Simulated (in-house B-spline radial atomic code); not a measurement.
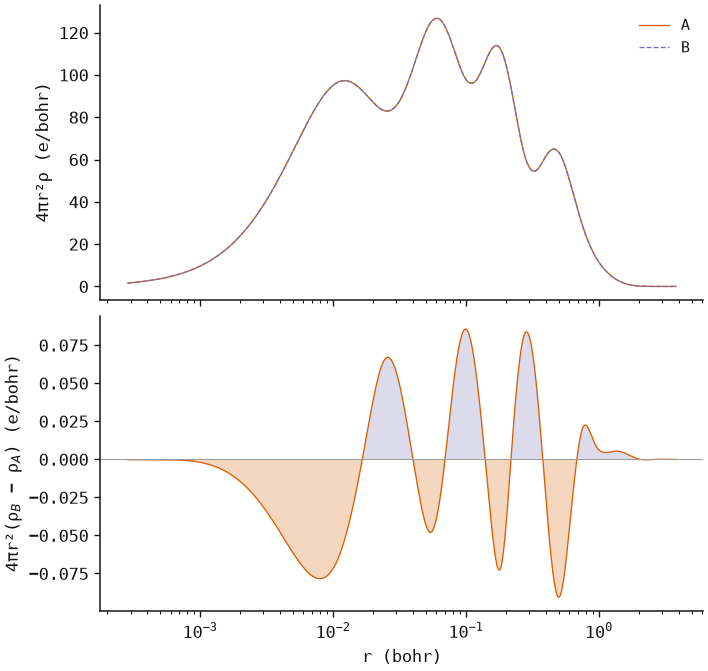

The Yb¹⁰⁺ ion in [Kr] 4d10 4f12 5s2 (high spin) was computed by two methods: PBEsol; revTPSS. Both runs are scalar-relativistic, spin-polarised and spherical. Computed with an in-house B-spline radial code.

The plot shows both radial densities and the radial density of run B less that of run A; on the logarithmic r axis, areas aren't charges.

A is revTPSS and B is PBEsol.

Question: How do the two densities differ?

Answer: B holds 0.022 electrons more than A where the difference is positive (most at r = 0.099 bohr) and as many fewer where it is negative (most at r = 0.50 bohr), out of 60 electrons.

Of two timed runs behind this, the shorter took 0.26 s of wall time and the longer 0.36 s, on one thread (processor not recorded).
